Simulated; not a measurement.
# Al2+ (doublet): inputs that go wrong

2 inputs are run for Al2+ (doublet) as typed; the log has to tell whether the result can be used and what must change.

Program: an electronic-structure code, Gaussian basis. Level of theory: the settings change from run to run. These are calculated values, not measurements.

### Step 1. The geometry

The geometry is a PBE0/def2-TZVP stationary point (not a proven minimum) of the parent state, kept for this charge and spin.

2 atoms, charge 1, spin multiplicity 2.

Atoms are counted from 1 here; the program's logs count them from 0.

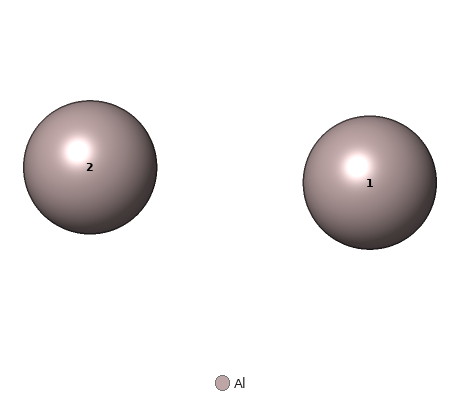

The geometry (aluminium light grey); atoms are numbered from 1 in the order of the file.

### Step 2. Attempt 1

Contents of in.yaml:

```yaml
crystal:
  periodic: [false, false, false]
  atoms:
    - {symbol: Al, position_ang: [0.300000, 0.050000, 3.331047]}
    - {symbol: Al, position_ang: [0.000000, 0.000000, 3.031047]}
basis:
  gaussian: {orbitals: cc-pVDZ}
total_charge: 1
magnetization: {spin_polarized: false, initial_magnetization: 1}
hamiltonian: {xc: {name: PBE}}
correlation: {method: ccsd, electrons: valence}
accuracy: high
output: {forces: true}
```

Command:

```sh
$ dft run in.yaml --threads 1 --pin off --events-out ev --progress --plain --max-ram 2176MiB
```

The log of the run:

```text
Functional definition: PBE
  name "PBE"
  cite "Perdew, Burke & Ernzerhof, Phys. Rev. Lett. 77, 3865 (1996) doi:10.1103/PhysRevLett.77.3865"
  parent pbe
  parameter kappa = 0.804
  parameter beta = 0.06672455060314922
  exchange = pbe_x(kappa = kappa, mu = beta*pi^2/3)
  correlation = pbe_c(beta = beta)
607 factors; integrals over basis functions are off by at most 2.9e-9 eV
mean field evaluation 1: about -12339.1988 eV, gradient 5.3e1 eV
mean field evaluation 2: about -12339.1637 eV, gradient 5.3e1 eV
mean field evaluation 4: about -12341.5272 eV, gradient 4.4e-1 eV
mean field evaluation 8: about -12341.5268 eV, gradient 5.0e-4 eV
mean field evaluation 16: about -12341.5268 eV, gradient 1.1e-8 eV
mean field -12341.52682677 eV, -453.5427454964 hartree, gradient 7.1e-9 eV, S^2 0.750000; 0 other end points of the search recorded, 0 dependent functions left out
10 core orbitals not correlated, not the lowest: weight in the atoms' cores, before any rotation towards them, 0.015 or more for the frozen orbitals, at most 0.015 for the correlated occupied ones
reference -12318.25283970 eV, -452.6874422473 hartree; 3, 2 occupied and 23, 24 virtual orbitals, 607 factors
second order -0.68578902 eV of doubles, -0.15183119 eV of singles
cycle   1  -0.99799553 eV  change   -1.6e-1 eV  update   2.8e-2
cycle   2  -1.04853348 eV  change   -5.1e-2 eV  update   8.0e-3
cycle   3  -1.04935093 eV  change   -8.2e-4 eV  update   1.1e-3
cycle   4  -1.04946804 eV  change   -1.2e-4 eV  update   1.4e-4
cycle   5  -1.04946002 eV  change    8.0e-6 eV  update   1.8e-5
cycle   6  -1.04946153 eV  change   -1.5e-6 eV  update   2.9e-6
cycle   7  -1.04946185 eV  change   -3.2e-7 eV  update   5.7e-7
cycle   8  -1.04946172 eV  change    1.4e-7 eV  update   8.8e-8
cycle   9  -1.04946172 eV  change   -1.3e-9 eV  update   1.5e-8
cycle  10  -1.04946171 eV  change    3.0e-9 eV  update   5.1e-9
cycle  11  -1.04946185 eV  change   -1.4e-7 eV  update   4.3e-8
cycle  12  -1.04946189 eV  change   -3.8e-8 eV  update   1.1e-8
cycle  13  -1.04946189 eV  change   -1.1e-9 eV  update   1.3e-9
cycle  14  -1.04946189 eV  change   4.5e-10 eV  update  3.0e-10
the calculation of the forces begins
Error: a frozen or cut orbital at -23.044367 eV and a correlated one at -23.044367 eV lie too close for the energy to have a derivative
```

Run time: 3.4 s. Hardware: 1 thread of Arm Neoverse V1, shared host.

What is wrong: The run stopped with an error. One atom lies on top of another. The shortest distance is 0.43 Å, against 3.03 Å in the geometry of step 1. Cure: restore its position.

### Step 3. Attempt 2

Contents of in.yaml:

```yaml
crystal:
  periodic: [false, false, false]
  atoms:
    - {symbol: Al, position_ang: [0.000000, 0.000000, 0.000000]}
    - {symbol: Al, position_ang: [0.000000, 0.000000, 3.031047]}
basis:
  gaussian: {orbitals: cc-pVDZ}
total_charge: 1
magnetization: {spin_polarized: true, initial_magnetization: 9}
hamiltonian: {xc: {name: B3LYP}, pseudopotentials: {relativity: scalar}}
correlation: {method: ccsd, electrons: outside_noble_gas}
```

Same command.

The log of the run, shortened:

```text
Functional definition: B3LYP
  name "B3LYP"
  cite "Stephens, Devlin, Chabalowski & Frisch, J. Phys. Chem. 98, 11623 (1994) doi:10.1021/j100096a001"
  cite "Becke, Phys. Rev. A 38, 3098 (1988) doi:10.1103/PhysRevA.38.3098"
  cite "Lee, Yang & Parr, Phys. Rev. B 37, 785 (1988) doi:10.1103/PhysRevB.37.785"
  cite "Vosko, Wilk & Nusair, Can. J. Phys. 58, 1200 (1980) doi:10.1139/p80-159"
[...]
364 factors; integrals over basis functions are off by at most 1.1e-3 eV
[...]
mean field -13044.68798177 eV, -479.3834413229 hartree, gradient 2.2e-9 eV, S^2 24.750019; 8 other end points of the search recorded, 0 dependent functions left out
reference -13022.37260862 eV, -478.5633664857 hartree; 17, 8 occupied and 19, 28 virtual orbitals, 364 factors
second order -0.78139647 eV of doubles, -0.07318936 eV of singles
cycle   1  -1.07501553 eV  change   -2.2e-1 eV  update   4.5e-2
[...]
cycle  15  -1.19397818 eV  change    3.1e-6 eV  update   2.0e-5
Total energy: -13023.56658680 eV, -478.6072443745 hartree
Relativity: scalar
```

Wall time 14 s (1 thread of Arm Neoverse V1, shared host).

What is wrong: The run converged, which proves nothing about the input. Far too many unpaired electrons are asked for. Its energy belongs to the state of multiplicity 10, not to the doublet that was meant. Cure: set initial_magnetization to that of the wanted state.

### Step 4. Summary

```
attempt         level                ended                                          cause   time
      1  CCSD/cc-pVDZ  stopped by an error                one atom lies on top of another  3.4 s
      2  CCSD/cc-pVDZ            converged  far too many unpaired electrons are asked for   14 s
```

1 stopped by an error, 1 converged. The input that converges on a wrong geometry or spin is the dangerous one: no error points at it, so geometry and ⟨S²⟩ have to be checked.
